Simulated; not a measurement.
# Band structure of YIn₃

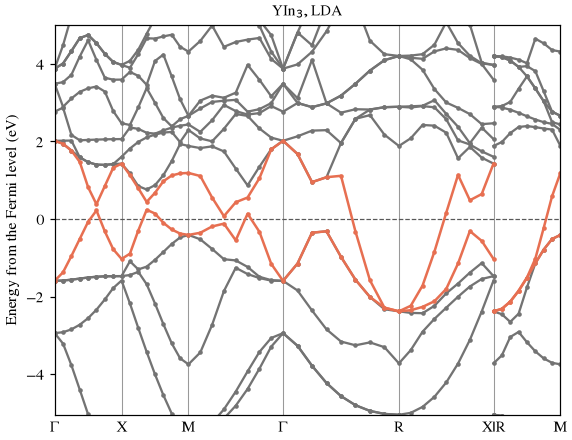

YIn₃, cubic, space group Pm3̄m (No. 221), a = 4.600 Å. The bands below were taken from an LDA calculation by the program (a plane-wave cutoff of 420 eV and 8 × 8 × 8 k-points). Dots are the computed points. Zero is the Fermi level.

There is no gap: two bands pass through the Fermi level on the path. The lowest of them runs from −2.38 eV at R to 0.24 eV between X and M (about 38 % of the way from X). Another, higher up, runs from −2.38 eV at R to 2.02 eV at Γ. Spin–orbit coupling is left out; with In in the crystal it would split and shift some of these bands, gaps included.

The run (SCF, states at listed k-points, bands and DOS, LDA, YIn3, 4 atoms, k-mesh 8×8×8, cutoff 420 eV, dense mesh 10×10×10) took 4.6 s on 4 threads of Intel Xeon 6975P-C (Granite Rapids), shared host.
